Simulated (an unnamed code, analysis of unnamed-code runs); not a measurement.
# Migration in NbPO5 (P4/nmm): V_O hop (2.5 Å), charge +2, part 2 of 3

How high is the barrier when O changes place in NbPO5 (P4/nmm)? The case: V_O hop (2.5 Å), charge +2, in a cell of 112 host atoms with 1 O taken out.

unnamed code; plane-wave PAW DFT, PBEsol; nudged elastic band between two relaxed defect structures at fixed charge in a uniform background.

So far. Step 2 (Relaxation of the start point, charge +2): Among the atoms that came to bonding distance: O99–P91 1.58 Å (from 3.43).

## (3) Relaxation of the end point, charge +2

Level of this step: plane-wave PAW DFT, PBEsol; relaxation of all atoms of a defect supercell at fixed charge in a uniform background (unnamed code).

The end point is relaxed in the same cell and settings, so that the two energies compare. Atoms more than 3.2 Å from the middle of the hop start where the first relaxation left them, the nearer ones on or close to their ideal places, with small random displacements.

Contents of qp2_c112k1s.end/input.yaml:

```yaml
crystal:
  lattice:
    - [0.0, 12.89658248, 8.14630219]
    - [12.89658248, 0.0, 8.14630219]
    - [6.44829124, 6.44829124, 0.0]
  atoms:
    - { symbol: Nb, position: [0.17880277, 0.42653842, 0.64529811] }
    - { symbol: Nb, position: [0.42950099, 0.17986891, 0.14175508] }
[... 17 atom lines left out ...]
    - { symbol: O, position: [0.48139773, 0.3826873, 0.54208227] }
[... 36 atom lines left out ...]
    - { symbol: Nb, position: [0.6803453, 0.4303453, 0.63930939] }
[... 8 atom lines left out ...]
    - { symbol: O, position: [0.88030474, 0.47784669, 0.04430662] }
[... 2 atom lines left out ...]
    - { symbol: O, position: [0.67822938, 0.42822938, 0.14354124] }
[... 8 atom lines left out ...]
    - { symbol: O, position: [0.77215331, 0.36969526, 0.45569338] }
[... 9 atom lines left out ...]
    - { symbol: Nb, position: [0.8196547, 0.5696547, 0.86069061] }
[... 2 atom lines left out ...]
    - { symbol: P, position: [0.625, 0.625, 0.25] }
[... 8 atom lines left out ...]
    - { symbol: O, position: [0.82177062, 0.57177062, 0.35645876] }
    - { symbol: O, position: [0.63030474, 0.72784669, 0.23939051] }
[... 1 atom line left out ...]
    - { symbol: O, position: [0.620808, 0.524076, 0.451848] }
[... 3 atom lines left out ...]
    - { symbol: O, position: [0.52215331, 0.61969526, 0.26060949] }
[... 1 atom line left out ...]
    - { symbol: O, position: [0.87158197, 0.77211605, 0.9573255] }
[... 1 atom line left out ...]
    - { symbol: O, position: [0.87161529, 0.76986921, 0.26429808] }
total_charge: 2
basis:
  ecutwfc: 420
  xc_grid: 2
hamiltonian:
  xc: pbesol
kpoints:
  mp_grid: { grid: [1, 1, 1], shift: [0.25, 0.25, 0.25] }
scf:
  occupations: { method: fixed }
  max_iter: 100
output:
  forces: true
relax:
  f_tol: 0.02
  max_steps: 70
  random_displacement: { amplitude: 0.01, seed: 5937 }
```

Launch:

```console
$ dft run input.yaml --threads 32 --pin off --max-ram 84787MiB --backend cuda --events-out ev --progress --plain --runs-dir out --max-vram 78GiB
```

Numbers of over 12 decimals in the logs are rounded to 6 here.

The log of the run:

```text
[...]
Crystal: 111 atoms, lattice volume = 1354.908 Å³
Basis set: ecut = 420 eV, 26531 PW (Γ), exchange–correlation on 216×216×128 points (8 copies of the dense FFT grid, shifted against one another)
Bands: 491, of which v1, the nominal top of the filled ones, is band 380 counted from 1 (379 counted from 0)
Symmetry: 1 space group operations
k-points: 1
[...]
SCF iter   1: F=—  HF=-128162.098465 eV  |F-HF|=—  |Δ(HF+E_count)|=         —  Δρ=1.59e-2  dr2=6.31e0  ethr=1.77e-3  ⟨swp⟩=5.0  Hψ=1642  notcnv=0  defer=106
[...]
SCF iter   2: F=—  HF=-128161.261370 eV  |F-HF|=—  |Δ(HF+E_count)|=   8.37e-1  Δρ=1.61e-2  dr2=5.00e0  ethr=8.30e-4  ⟨swp⟩=3.0  Hψ=751  notcnv=0  defer=109
[...]
SCF iter  35: F=-128160.720060 eV  HF=-128160.720064 eV  |F-HF|=4.08e-6  |Δ(HF+E_count)|=   9.74e-6  Δρ=1.76e-5  dr2=4.82e-6  ethr=1.32e-9  ⟨swp⟩=4.0  Hψ=1242  notcnv=0
SCF 1 converged in 35 iterations: F = -128160.720060 eV  dr2 = 4.82e-6
[...]
- { symbol: P, position: [0.631023, 0.125961, 0.741832] }
    - { symbol: P, position: [0.871565, 0.378002, 0.252079] }
    - { symbol: P, position: [0.631272, 0.126997, 0.240167] }
    - { symbol: P, position: [0.877801, 0.372565, 0.743509] }
    - { symbol: O, position: [0.633670, 0.228740, 0.538157] }
    - { symbol: O, position: [0.874522, 0.483802, 0.048813] }
    - { symbol: O, position: [0.735633, 0.132719, 0.726146] }
    - { symbol: O, position: [0.975387, 0.381362, 0.242311] }
    - { symbol: O, position: [0.682235, 0.434323, 0.135702] }
[...]
- { symbol: Nb, position: [0.681970, 0.929757, 0.636461] }
    - { symbol: Nb, position: [0.931429, 0.680836, 0.134383] }
    - { symbol: Nb, position: [0.575310, 0.833366, 0.352057] }
    - { symbol: Nb, position: [0.825724, 0.559415, 0.847949] }
    - { symbol: P, position: [0.622932, 0.628782, 0.758841] }
    - { symbol: P, position: [0.877365, 0.875699, 0.244154] }
    - { symbol: P, position: [0.547299, 0.630509, 0.405533] }
    - { symbol: P, position: [0.876499, 0.873703, 0.746757] }
[...]
- { symbol: O, position: [0.774217, 0.866752, 0.757288] }
    - { symbol: O, position: [0.869723, 0.769525, 0.953230] }
    - { symbol: O, position: [0.625008, 0.526449, 0.762335] }
    - { symbol: O, position: [0.870397, 0.772335, 0.257220] }
```

Elapsed: 16 s, on 1 × NVIDIA GB200 with 32 threads of Arm Neoverse V2, shared host; peak memory 1.5 GiB.

Relaxation path:

| step | energy less that of the first step (eV) | largest force component (eV/Å) |
| --- | --- | --- |
| 1 | 0.0000 | 4.7038 |
| 3 | -3.4755 | 2.7565 |
| 5 | -5.0125 | 0.9861 |
| 7 | -5.6372 | 1.2807 |
| 9 | -6.7206 | 1.9534 |
| 11 | -7.0501 | 0.5627 |
| 13 | -7.0766 | 0.2179 |
| 15 | -7.0889 | 0.0376 |
| 17 | -7.0893 | 0.0063 |

Relaxation step 13 was tried and not accepted.

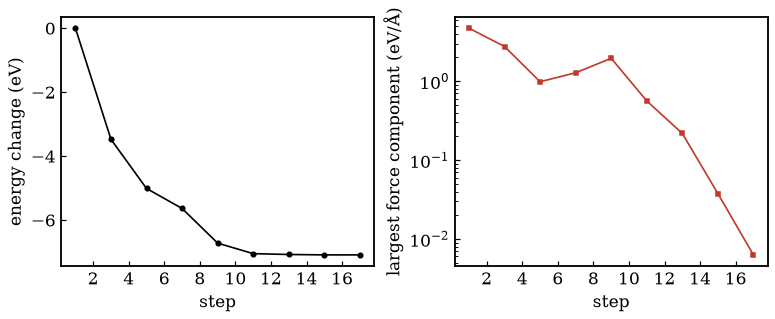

Energy and largest force along the relaxation.

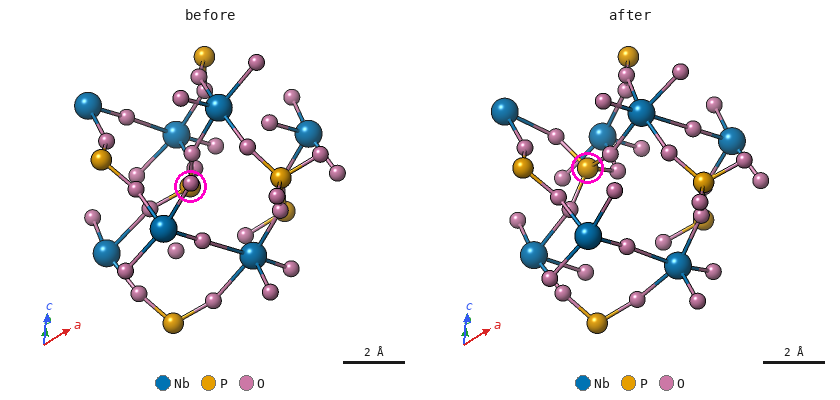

Before and after: the atoms that start within 5 Å of the centre. P91, which moves most, is ringed if it is among them. Bonds to atoms that aren't drawn are left out.

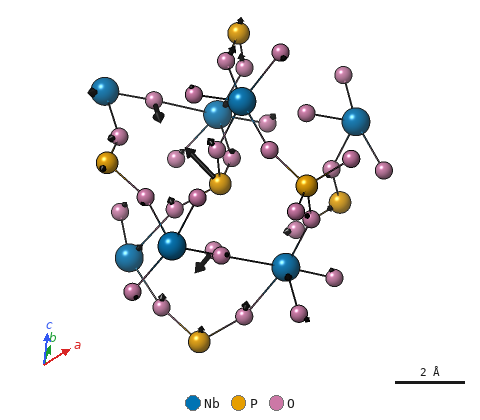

Displacements in the relaxation from the typed sites near the centre, scaled; the longest in the cell stands for 1.22 Å. Bonds to atoms that aren't drawn are left out.

The atoms that moved most (Å, from the sites as typed, ahead of the random displacement):

| atom | dx | dy | dz | length |
| --- | --- | --- | --- | --- |
| P91 | 1.074 | 0.001 | -0.589 | 1.225 |
| O42 | -0.723 | -0.006 | -0.091 | 0.729 |
| O99 | -0.025 | -0.707 | -0.091 | 0.713 |
| Nb32 | -0.082 | -0.018 | -0.319 | 0.330 |
| Nb85 | -0.037 | -0.065 | -0.320 | 0.328 |
| O110 | 0.114 | 0.265 | 0.067 | 0.296 |
| O95 | 0.248 | 0.132 | 0.067 | 0.289 |
| O103 | 0.253 | -0.004 | -0.081 | 0.266 |

Neighbours of O103 at the end:

| atom | distance (Å) |
| --- | --- |
| P91 | 1.529 |
| Nb57 | 1.986 |
| O107 | 2.471 |
| O101 | 2.504 |
| O42 | 2.605 |
| O110 | 2.726 |
| O71 | 2.785 |
| O18 | 2.891 |
| O78 | 2.903 |
| O100 | 2.914 |

Among the atoms that came to bonding distance: O42–P91 1.58 Å (from 3.44).

Read from the output:

| Quantity | Value |
| --- | --- |
| free energy | -128167.8093 eV |
| r.m.s. move of the farther half of the atoms | 0.05568 Å |
| largest move from the ideal geometry of this structure, a common shift of the far atoms taken out | 1.252 Å |

The relaxation gained 7.089 eV and ended with a largest force component of 0.0063 eV/Å. The end lies within 1 meV of the start.

(Continued in part 3 of 3.)

[Logs are printed without paths, hosts, clocks, repeated set-up lines and the standing remarks that a program may print on its own settings, such as how far it seeks lower states.]

[Hosts, paths, dates, database ids (printed as entryN), source tags and the programs' standing remarks are cut or masked in the printed files.]
